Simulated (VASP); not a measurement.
# The band structure of CuAu

Tetraauricupride (CuAu), tetragonal, space group P4/mmm (No. 123), with a = 2.800 Å and c = 3.670 Å. The plot shows bands computed with PBE and spin–orbit coupling in VASP (12 × 12 × 9 k-points). Zero is the Fermi level.

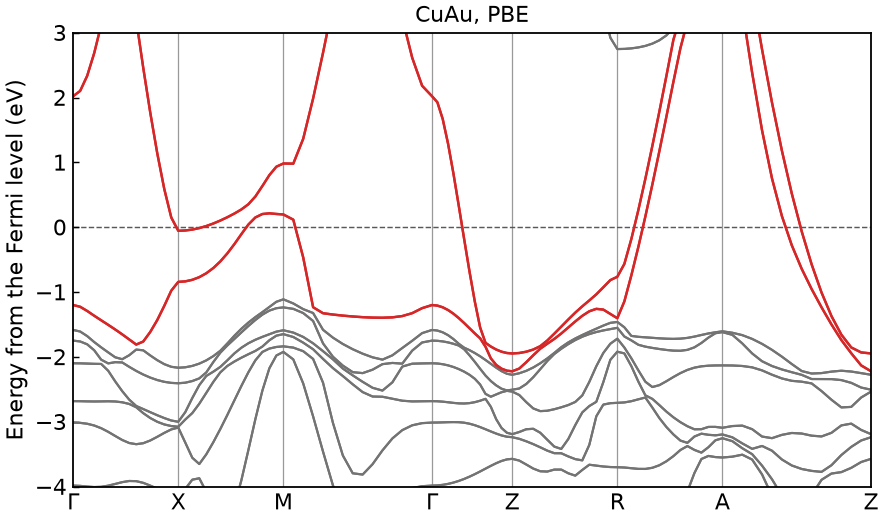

Two bands cross the Fermi level on these lines, each for both spins, so there is no gap. The lowest of them runs from −2.22 eV at Z to 4.61 eV at A. Another, higher up, runs from −1.95 eV at Z to 5.69 eV between Γ and M (about 47 % of the way from Γ).

Measured cost: 2.3 min on 2 MPI ranks of AMD EPYC 7R43 (Zen 3), shared host (VASP, SCF and bands, PBE, spin-orbit, CuAu, 2 atoms, k-mesh 12×12×9, cutoff 400 eV).
